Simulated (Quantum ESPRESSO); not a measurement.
# CdS (Hawleyite): phonons by level of theory, part 2 of 7

Aim: how far do the phonons of CdS (Hawleyite) hang on the functional and the potentials?

Quantum ESPRESSO 7.5; DFT LDA, scalar-relativistic, plane waves, PseudoDojo norm-conserving pseudopotentials.

So far. Step 2 (A first look): A gap of 0.86 eV opens on this mesh, so the crystal is taken as an insulator; the start stands at -2.4 GPa. Step 4 (Self-consistent run for the response): The cell stands at -0.046 GPa, close enough for phonons.

In doubt: a PseudoDojo file used here is known to give poor structures and forces (step 8), so the values of those runs are not to be relied on.

## 5. Linear response at Γ

At q = 0 one unit cell holds all displacements; symmetry groups them into irreducible representations that are solved one by one. The response to a field gives ε∞ and the Born charges, which polar modes need.

File ph.in:

```
phonons
 &inputph
    prefix='x',
    outdir='./tmp',
    fildyn='g.dyn',
    tr2_ph=1.0d-18,
    epsil=.true.,
 /
0.000000000000 0.000000000000 0.000000000000
```

The run is started by

```
OMP_NUM_THREADS=1 mpirun -n 4 ph.x -nk 4 -in ph.in > ph.out
```

The program printed:

```text
[banners, grids, parts of the stress and lines that vanish by symmetry left out]
[banner, memory and clock lines left out]
Program PHONON v.7.5

     ./tmp/x.save/

     IMPORTANT: XC functional enforced from input :
     Exchange-correlation= PW
                           (   1   4   0   0   0   0   0)
     Any further DFT definition will be discarded
     Please, verify this is what you really want

     G-vector sticks info

     Reading collected, re-writing distributed wavefunctions in ./tmp/

     Number and degeneracy of irreps per q-point
       N         xq(1)         xq(2)         xq(3)   N irreps
       1   0.000000000   0.000000000   0.000000000       2
        3   3

     Calculation of q =    0.0000000   0.0000000   0.0000000

     phonons

     bravais-lattice index     =            0
     lattice parameter (alat)  =       7.6963  a.u.
     unit-cell volume          =     322.3527 (a.u.)^3
     number of atoms/cell      =            2
     number of atomic types    =            2
     kinetic-energy cut-off    =     102.0000  Ry
     charge density cut-off    =     408.0000  Ry
     convergence threshold     =      1.0E-18
     beta                      =       0.7000
     number of iterations used =            4
     Exchange-correlation= PW
                           (   1   4   0   0   0   0   0)

     celldm(1)=    7.69630  celldm(2)=    0.00000  celldm(3)=    0.00000
     celldm(4)=    0.00000  celldm(5)=    0.00000  celldm(6)=    0.00000

     crystal axes: (cart. coord. in units of alat)
               a(1) = ( -0.7071  0.0000  0.7071 )
               a(2) = (  0.0000  0.7071  0.7071 )
               a(3) = ( -0.7071  0.7071  0.0000 )

     reciprocal axes: (cart. coord. in units 2 pi/alat)
               b(1) = ( -0.7071 -0.7071  0.7071 )
               b(2) = (  0.7071  0.7071  0.7071 )
               b(3) = ( -0.7071  0.7071 -0.7071 )

     Atoms inside the unit cell:

     Cartesian axes

     site n.  atom      mass           positions (alat units)
        1  Cd    112.4140   tau(    1) = (    0.00000    0.00000    0.00000  )
        2  S      32.0600   tau(    2) = (   -0.35355    0.35355    0.35355  )

     Computing dynamical matrix for
                    q = (   0.0000000   0.0000000   0.0000000 )

     25 Sym.Ops. (with q -> -q+G )

     G cutoff =  612.1596  (  44975 G-vectors)     FFT grid: ( 50, 50, 50)
     number of k points=    29
                       cart. coord. in units 2pi/alat
        k(    1) = (   0.0000000   0.0000000   0.0000000), wk =   0.0039062
        k(    2) = (  -0.0883883   0.0883883  -0.0883883), wk =   0.0312500
        k(    3) = (  -0.1767767   0.1767767  -0.1767767), wk =   0.0312500
        [... further k-points left out ...]

     PseudoPot. # 1 for Cd read from file:
     ./pseudo/Cd.upf
     Pseudo is Norm-conserving + core correction, Zval = 20.0
     Using radial grid of 1336 points,  6 beta functions with:
                l(1) =   0
                l(2) =   0
                l(3) =   1
                l(4) =   1
                l(5) =   2
                l(6) =   2

     PseudoPot. # 2 for S  read from file:
     ./pseudo/S.upf
     Pseudo is Norm-conserving + core correction, Zval =  6.0
     Using radial grid of 1132 points,  6 beta functions with:
                l(1) =   0
                l(2) =   0
                l(3) =   1
                l(4) =   1
                l(5) =   2
                l(6) =   2

     Mode symmetry, T_d (-43m)  point group:

     Electric field:
     Dielectric constant
     Born effective charges as d Force / d E

     Atomic displacements:
     There are    2 irreducible representations

     Representation     1      3 modes -  To be done

     Representation     2      3 modes -  To be done

     Alpha used in Ewald sum =   2.8000

     Electric Fields Calculation

      iter #   1   av.it.:   9.3
      thresh= 1.000E-02 alpha_mix =  0.700 |ddv_scf|^2 =  1.017E-07

      iter #   2   av.it.:  18.1
      thresh= 3.190E-05 alpha_mix =  0.700 |ddv_scf|^2 =  1.048E-08

      iter #   3   av.it.:  17.6
      thresh= 1.024E-05 alpha_mix =  0.700 |ddv_scf|^2 =  1.485E-10

      iter #   4   av.it.:  17.8
      thresh= 1.219E-06 alpha_mix =  0.700 |ddv_scf|^2 =  5.294E-12

      iter #   5   av.it.:  18.3
      thresh= 2.301E-07 alpha_mix =  0.700 |ddv_scf|^2 =  3.230E-13

      iter #   6   av.it.:  18.0
      thresh= 5.683E-08 alpha_mix =  0.700 |ddv_scf|^2 =  3.677E-15

      iter #   7   av.it.:  17.9
      thresh= 6.064E-09 alpha_mix =  0.700 |ddv_scf|^2 =  2.667E-17

      iter #   8   av.it.:  19.0
      thresh= 5.164E-10 alpha_mix =  0.700 |ddv_scf|^2 =  3.212E-19

     End of electric fields calculation

          Dielectric constant in cartesian axis

          (       7.557582370       0.000000000       0.000000000 )
          (       0.000000000       7.557582370       0.000000000 )
          (       0.000000000       0.000000000       7.557582370 )

          Effective charges (d Force / dE) in cartesian axis without acoustic sum rule applied (asr)

           atom    1  Cd    Mean Z*:        2.15993
      Ex  (        2.15993        0.00000        0.00000 )
      Ey  (        0.00000        2.15993       -0.00000 )
      Ez  (        0.00000        0.00000        2.15993 )
           atom    2  S     Mean Z*:       -2.18882
      Ex  (       -2.18882       -0.00000       -0.00000 )
      Ey  (        0.00000       -2.18882        0.00000 )
      Ez  (       -0.00000        0.00000       -2.18882 )

          Effective charges Sum: Mean:       -0.02888
             -0.02888        0.00000        0.00000
              0.00000       -0.02888        0.00000
              0.00000       -0.00000       -0.02888

          Effective charges (d Force / dE) in cartesian axis with asr applied:
           atom    1  Cd    Mean Z*:        2.17437
      E*x (        2.17437        0.00000        0.00000 )
      E*y (        0.00000        2.17437       -0.00000 )
      E*z (        0.00000        0.00000        2.17437 )
           atom    2  S     Mean Z*:       -2.17437
      E*x (       -2.17437       -0.00000       -0.00000 )
      E*y (       -0.00000       -2.17437        0.00000 )
      E*z (       -0.00000       -0.00000       -2.17437 )

     Representation #   1 modes #   1   2   3

     Self-consistent Calculation

      iter #   1   av.it.:   8.7
      thresh= 1.000E-02 alpha_mix =  0.700 |ddv_scf|^2 =  8.989E-08

      iter #   2   av.it.:  18.1
      thresh= 2.998E-05 alpha_mix =  0.700 |ddv_scf|^2 =  1.237E-08

      iter #   3   av.it.:  17.8
      thresh= 1.112E-05 alpha_mix =  0.700 |ddv_scf|^2 =  9.652E-11

      iter #   4   av.it.:  17.8
      thresh= 9.825E-07 alpha_mix =  0.700 |ddv_scf|^2 =  1.261E-12

      iter #   5   av.it.:  18.4
      thresh= 1.123E-07 alpha_mix =  0.700 |ddv_scf|^2 =  7.660E-14

      iter #   6   av.it.:  18.4
      thresh= 2.768E-08 alpha_mix =  0.700 |ddv_scf|^2 =  4.364E-16

[...]
End of self-consistent calculation

     Convergence has been achieved

     Representation #   2 modes #   4   5   6

     Self-consistent Calculation

[...]
iter #   2   av.it.:  19.0
      thresh= 2.196E-04 alpha_mix =  0.700 |ddv_scf|^2 =  7.289E-07

      iter #   3   av.it.:  18.6
      thresh= 8.537E-05 alpha_mix =  0.700 |ddv_scf|^2 =  1.549E-09

      iter #   4   av.it.:  18.9
      thresh= 3.936E-06 alpha_mix =  0.700 |ddv_scf|^2 =  1.430E-10

      iter #   5   av.it.:  19.0
      thresh= 1.196E-06 alpha_mix =  0.700 |ddv_scf|^2 =  3.068E-13

      iter #   6   av.it.:  19.2
      thresh= 5.539E-08 alpha_mix =  0.700 |ddv_scf|^2 =  2.695E-15

      iter #   7   av.it.:  18.7
      thresh= 5.191E-09 alpha_mix =  0.700 |ddv_scf|^2 =  8.137E-17

      iter #   8   av.it.:  18.7
      thresh= 9.021E-10 alpha_mix =  0.700 |ddv_scf|^2 =  7.062E-19

     End of self-consistent calculation

     Convergence has been achieved

     Number of q in the star =    1
     List of q in the star:
          1   0.000000000   0.000000000   0.000000000

          Dielectric constant in cartesian axis

          (       7.557582370       0.000000000       0.000000000 )
          (       0.000000000       7.557582370       0.000000000 )
          (       0.000000000       0.000000000       7.557582370 )

          Effective charges (d Force / dE) in cartesian axis without acoustic sum rule applied (asr)

           atom    1  Cd    Mean Z*:        2.15993
      Ex  (        2.15993        0.00000        0.00000 )
      Ey  (        0.00000        2.15993       -0.00000 )
      Ez  (        0.00000        0.00000        2.15993 )
           atom    2  S     Mean Z*:       -2.18882
      Ex  (       -2.18882       -0.00000       -0.00000 )
      Ey  (        0.00000       -2.18882        0.00000 )
      Ez  (       -0.00000        0.00000       -2.18882 )

          Effective charges Sum: Mean:       -0.02888
             -0.02888        0.00000        0.00000
              0.00000       -0.02888        0.00000
              0.00000       -0.00000       -0.02888

          Effective charges (d Force / dE) in cartesian axis with asr applied:
           atom    1  Cd    Mean Z*:        2.17437
      E*x (        2.17437        0.00000        0.00000 )
      E*y (        0.00000        2.17437       -0.00000 )
      E*z (        0.00000        0.00000        2.17437 )
           atom    2  S     Mean Z*:       -2.17437
      E*x (       -2.17437       -0.00000       -0.00000 )
      E*y (       -0.00000       -2.17437        0.00000 )
      E*z (       -0.00000       -0.00000       -2.17437 )

     Diagonalizing the dynamical matrix

     q = (    0.000000000   0.000000000   0.000000000 )

 **************************************************************************
     freq (    1) =       0.019693 [THz] =       0.656880 [cm-1]
     freq (    2) =       0.019693 [THz] =       0.656880 [cm-1]
     freq (    3) =       0.019693 [THz] =       0.656880 [cm-1]
     freq (    4) =       7.311716 [THz] =     243.892584 [cm-1]
     freq (    5) =       7.311716 [THz] =     243.892584 [cm-1]
     freq (    6) =       7.311716 [THz] =     243.892584 [cm-1]
 **************************************************************************

     Mode symmetry, T_d (-43m)  point group:

     freq (   1-   3) =          0.7  [cm-1]   --> T_2  G_15 P_4   I+R
     freq (   4-   6) =        243.9  [cm-1]   --> T_2  G_15 P_4   I+R
```

It took 7.8 min on 4 MPI ranks of Arm Neoverse V1, shared host; 31 min of CPU time.

This step gave:

| Property | Result |
| --- | --- |
| miss of the charge sum rule | 0.02889 e |
| largest acoustic frequency at the zone centre before the sum rule | 0.66 cm⁻¹ |
| highest optical zone-centre mode (no LO-TO term) | 243.9 cm⁻¹ |
| lowest optical zone-centre mode | 243.9 cm⁻¹ |
| mean high-frequency dielectric constant | 7.558 |
| largest Born charge in size (third of the trace) | 2.189 e |

Born charge (rows field, columns displacement), before the sum rule (e), principal values of the symmetric part by kind of site:

```
atom  atoms with these values    low  middle   high   mean
 Cd1                        1   2.16    2.16   2.16   2.16
  S2                        1  -2.19   -2.19  -2.19  -2.19
```

In full for Cd1:

```
2.16 0.00 0.00
0.00 2.16 0.00
0.00 0.00 2.16
```

High-frequency dielectric tensor:

```
7.56 0.00 0.00
0.00 7.56 0.00
0.00 0.00 7.56
```

The acoustic modes at Γ come out as far as 0.7 cm⁻¹ from zero, where they should vanish, a small numerical error; the Born charges miss their sum rule by 0.029 e, which is fair.

## 6. Zone-centre analysis

A rigid shift of the crystal must cost nothing, but grids and finite bases break this; the acoustic sum rule is imposed before the matrix is diagonalised again. With Born charges the intensities follow, and the static dielectric tensor.

File dynmat.in:

```
 &input
    fildyn='g.dyn',
    asr='simple',
    fileig='dynmat.eig',
    lperm=.true.,
 /
```

The run is started by

```
dynmat.x -in dynmat.in > dynmat.out
```

The program printed:

```text
[banner, memory and clock lines left out]
Program DYNMAT v.7.5

     Reading Dynamical Matrix from file g.dyn
     ...Force constants read
     ...epsilon and Z* read
     A direction for q was not specified:TO-LO splitting will be absent

     Polarizability (A^3 units)
     multiply by 0.313887 for Clausius-Mossotti correction
        24.926922    0.000000    0.000000
         0.000000   24.926922    0.000000
         0.000000    0.000000   24.926922

     IR activities are in (D/A)^2/amu units

# mode   [cm-1]    [THz]      IR
    1      0.00    0.0000    0.0000
    2      0.00    0.0000    0.0000
    3      0.00    0.0000    0.0000
    4    243.89    7.3118    4.3726
    5    243.89    7.3118    4.3726
    6    243.89    7.3118    4.3726

Electronic dielectric permittivity tensor (relative, adimensional)
         7.557582    0.000000    0.000000
         0.000000    7.557582    0.000000
         0.000000    0.000000    7.557582

 ... with zone-center polar mode contributions
        10.839746    0.000000    0.000000
         0.000000   10.839746    0.000000
         0.000000    0.000000   10.839746
```

The job ended after 0.47 s (1 thread).

Numbers from this step:

```yaml
mean_static_dielectric_constant: 10.84
```

Unit eigenvectors of the mass-weighted matrix after the sum rule; no LO-TO term. The modes at Γ (shares of kinetic energy by element, %):

```
mode  frequency (cm⁻¹)  symmetry  Cd %  S %
   1               0.0  acoustic    78   22
   2               0.0  acoustic    78   22
   3               0.0  acoustic    78   22
   4             243.9        T2    22   78
   5             243.9        T2    22   78
   6             243.9        T2    22   78
```

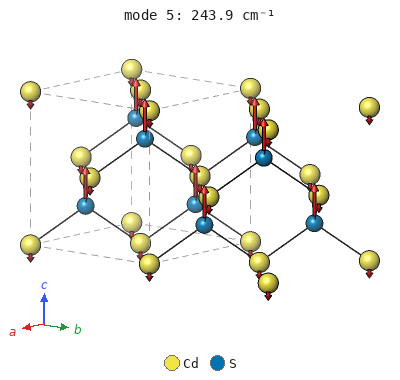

Displacement patterns of mode 5 at Γ; arrows are exaggerated. Bonds to atoms that aren't drawn are left out. 1×2×1 conventional cells are drawn. Some periodic images of atoms are drawn too.

Degenerate modes summed, no LO-TO term. Lines of the infrared spectrum (strongest = 100):

```
position (cm⁻¹)  lines merged  label  IR intensity, relative
            244             3     T2                     100
```

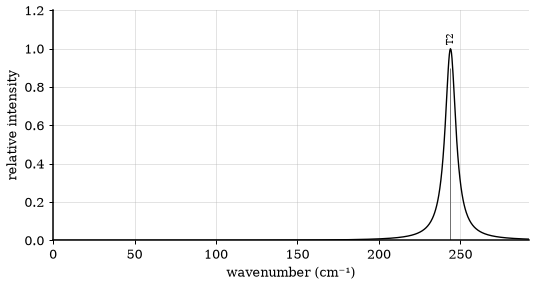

The infrared spectrum, broadened with Lorentzians of width 8 cm⁻¹; bars mark the lines.

Static dielectric tensor (ions relaxed, fixed cell):

```
10.84  0.00  0.00
 0.00 10.84  0.00
 0.00  0.00 10.84
```

The rule moves no optical mode by more than 0.1 cm⁻¹.

## 7. The LO-TO splitting (1 0 0)

A longitudinal polar mode sets up a macroscopic field that stiffens it; the term hangs on the direction from which q goes to zero.

File dynmat.in:

```
 &input
    fildyn='g.dyn',
    asr='simple',
    fileig='dynmat.eig',
    q(1)=1.0,
    q(2)=0.0,
    q(3)=0.0,
 /
```

The run is started by

```
dynmat.x -in dynmat.in > dynmat.out
```

The program printed:

```text
[banner, memory and clock lines left out]
Program DYNMAT v.7.5

     Reading Dynamical Matrix from file g.dyn
     ...Force constants read
     ...epsilon and Z* read

     Polarizability (A^3 units)
     multiply by 0.313887 for Clausius-Mossotti correction
        24.926922    0.000000    0.000000
         0.000000   24.926922    0.000000
         0.000000    0.000000   24.926922

     IR activities are in (D/A)^2/amu units

# mode   [cm-1]    [THz]      IR
    1      0.00    0.0000    0.0000
    2      0.00    0.0000    0.0000
    3      0.00    0.0000    0.0000
    4    243.89    7.3118    4.3726
    5    243.89    7.3118    4.3726
    6    292.09    8.7567    4.3726
```

Run time: 0.47 s. Hardware: 1 thread.

Numbers from this step:

```yaml
highest_mode_moved_by_the_lo_to_term: 292.1 cm⁻¹
```

Zone-centre frequencies as printed; negative means imaginary. Modes:

```
mode  frequency (cm⁻¹)
   1                 0
   2                 0
   3                 0
   4             243.9
   5             243.9
   6             292.1
```

The field moves one mode, from 244 to 292 cm⁻¹; the others stay.

## 8. Relaxing the cell and atoms, PBE, PseudoDojo NC

Each level has its own equilibrium cell, and frequencies belong to that cell.

The potential files change with the level, under the same file names as before.

This step: DFT PBE, scalar-relativistic, plane waves, PseudoDojo norm-conserving pseudopotentials (Quantum ESPRESSO 7.5).

File relax.in:

```
 &control
    calculation='vc-relax',
    prefix='x',
    outdir='./tmp',
    pseudo_dir='./pseudo',
    tprnfor=.true.,
    tstress=.true.,
    forc_conv_thr=2.0d-05,
    etot_conv_thr=1.0d-07,
    nstep=40,
 /
 &system
    ibrav=0,
    nat=2,
    ntyp=2,
    ecutwfc=122,
    occupations='fixed',
    nbnd=15,
 /
 &electrons
    conv_thr=1.0d-11,
    mixing_beta=0.7,
    electron_maxstep=100,
 /
 &ions
 /
 &cell
    press_conv_thr=0.2,
 /
ATOMIC_SPECIES
 Cd    112.4140  Cd.upf
 S      32.0600  S.upf
CELL_PARAMETERS angstrom
    -2.879839326    0.000000000    2.879839326
     0.000000000    2.879839326    2.879839326
    -2.879839326    2.879839326    0.000000000
ATOMIC_POSITIONS crystal
 Cd     0.000000000   0.000000000   0.000000000
 S      0.250000000   0.250000000   0.250000000
K_POINTS automatic
 8 8 8 0 0 0
```

The run is started by

```
OMP_NUM_THREADS=1 mpirun -n 4 pw.x -nk 4 -in relax.in > relax.out
```

The program printed:

```text
[banners, grids, parts of the stress and lines that vanish by symmetry left out]
[banner, memory and clock lines left out]
Program PWSCF v.7.5

[...]
kinetic-energy cutoff     =     122.0000  Ry
     charge density cutoff     =     488.0000  Ry
     scf convergence threshold =      1.0E-11
[...]
energy convergence thresh.=      1.0E-07
     force convergence thresh. =      2.0E-05
     press convergence thresh. =      2.0E-01
     Exchange-correlation= PBE
                           (   1   4   3   4   0   0   0)
[...]
24 Sym. Ops. (no inversion) found
[...]
number of k points=    29
[...]
End of self-consistent calculation
[...]
highest occupied, lowest unoccupied level (ev):     7.5321    8.7581
!    total energy              =    -372.76466995 Ry
[...]
convergence has been achieved in  10 iterations
[...]
kinetic-energy cutoff     =     122.0000  Ry
     charge density cutoff     =     488.0000  Ry
     scf convergence threshold =      1.0E-13
[...]
press convergence thresh. =      2.0E-01
     Exchange-correlation= PBE
                           (   1   4   3   4   0   0   0)
[...]
24 Sym. Ops. (no inversion) found
[...]
number of k points=    29
[...]
c_bands:  1 eigenvalues not converged
[...]
End of self-consistent calculation
[...]
highest occupied, lowest unoccupied level (ev):     6.3044    7.3430
!    total energy              =    -372.76987504 Ry
[...]
convergence has been achieved in  12 iterations
[...]
atom    1 type  1   force =    -0.00000000    0.00000000    0.00000000
     atom    2 type  2   force =     0.00000000   -0.00000000   -0.00000000
     Total force =     0.000000     Total SCF correction =     0.000000
[...]
total   stress  (Ry/bohr**3)                   (kbar)     P=       -0.02
[...]
XML data file, charge density, pseudopotentials, collected wavefunctions
```

Elapsed: 2 min, on 4 MPI ranks; 8 min of CPU time.

Relaxation path:

| step | energy less that of the first step (eV) | largest force (eV/Å) | pressure (GPa) | volume (Å³) |
| --- | --- | --- | --- | --- |
| 1 | 0.0000 | 0.0000 | 5.66 | 47.77 |
| 2 | -0.0398 | 0.0000 | 3.55 | 49.16 |
| 3 | -0.0642 | 0.0000 | 1.53 | 50.72 |
| 4 | -0.0706 | 0.0000 | 0.14 | 51.97 |
| 5 | -0.0707 | 0.0000 | 0.01 | 52.10 |
| 6 | -0.0707 | 0.0000 | 0.00 | 52.11 |
| 7 | -0.0708 | 0.0000 | 0.00 | 52.11 |

```
conventional cell, symmetrised  before  after  change
                         a (Å)   5.760  5.929  +2.9 %
                         b (Å)   5.760  5.929  +2.9 %
                         c (Å)   5.760  5.929  +2.9 %
              volume (Å³/atom)   23.88  26.05  +9.1 %
```

Final coordinates:

```xyz
2
Lattice="-2.9645 0.0000 2.9645 0.0000 2.9645 2.9645 -2.9645 2.9645 0.0000" Properties=species:S:1:pos:R:3 pbc="T T T"
Cd    0.0000    0.0000    0.0000
S    -1.4823    1.4823    1.4823
```

Numbers from this step:

| Property | Result |
| --- | --- |
| volume per atom | 26.05 Å³ |
| pressure | -0.002 GPa |
| gap on the k-mesh | 1.039 eV |

The volume changes by +9.1 % from the cell with which this run began.

(Part 2 of 7 ends here.)

[Host names and launcher messages were left out of these logs when they were recorded.]

[Logs are printed without paths, hosts, clocks, repeated set-up lines and the standing remarks that a program may print on its own settings, such as how far it seeks lower states.]

[Hosts, paths, dates, database ids (printed as entryN), source tags and the programs' standing remarks are cut or masked in the printed files.]
